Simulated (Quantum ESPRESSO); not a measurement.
# BaRu₂As₂: crystal structure

BaRu₂As₂ in the tetragonal space group I4/mmm; a = 4.123 Å and c = 11.957 Å. This is the relaxed structure, by LDA in Quantum ESPRESSO.

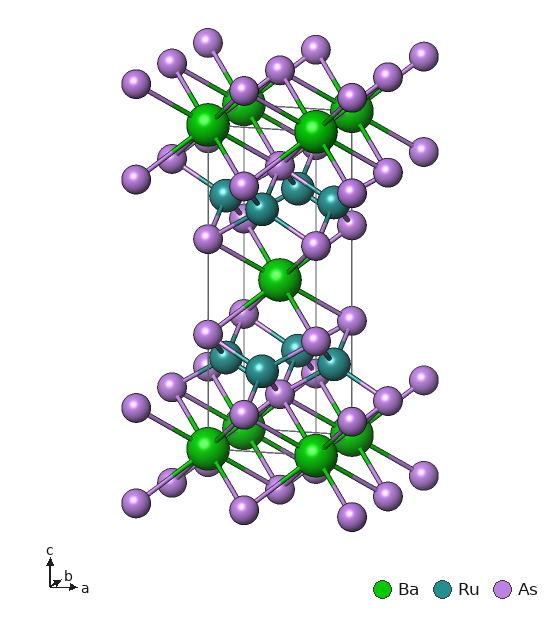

Thin lines mark the conventional cell. Atoms beyond the cell are drawn where they complete the neighbours of those inside.

## Questions

1. By how many As atoms is Ba surrounded, and in which shape?
2. How many As atoms surround each Ru, and how are they arranged?
3. And seen from As: to which atoms is it bound?

## Answers

1. Eight As, at the corners of a distorted cube, 3.41 Å away.
2. Four As, at the corners of a distorted tetrahedron, 2.40 Å away.
3. To four Ba and four Ru.

Measured cost: 7.9 min on 8 MPI ranks of Arm Neoverse V1, shared host (Quantum ESPRESSO's pw.x, cell relaxation, LDA, BaAs2Ru2, 5 atoms, k-mesh 8×8×8, cutoff 612.3 eV).

[This study's Quantum ESPRESSO runs used version 7.5.]
